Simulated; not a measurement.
# How phonons limit the conductivity of Ba

Ba in the cubic space group Fm3̄m, with a = 6.157 Å. Computed with PBEsol: phonons by linear response on 3 × 3 × 3 wavevectors and couplings interpolated to a 12 × 12 × 12 mesh, at the computed lattice constants.

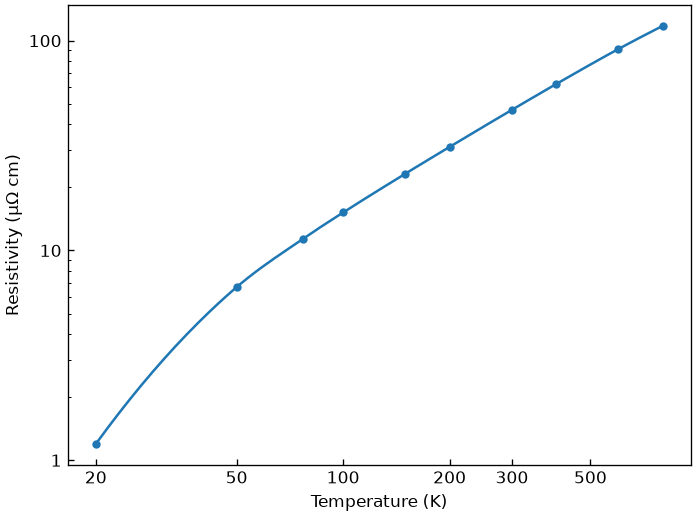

At 300 K scattering by phonons gives 46.8 μΩ cm. Above room temperature the resistivity rises as T to the power 0.94, almost in proportion to T. Impurities, defects and surfaces, which add to the resistivity of a real sample, are left out.

This is not the usual form of Ba, which has the space group Im3̄m.

Measured cost: 59 s on 4 threads of Arm Neoverse V2, shared host (DFPT phonons and electron-phonon coupling, PBEsol, Ba, 1 atom, k-mesh 9×9×9, cutoff 420 eV, q-mesh 3×3×3, dense mesh 12×12×12).
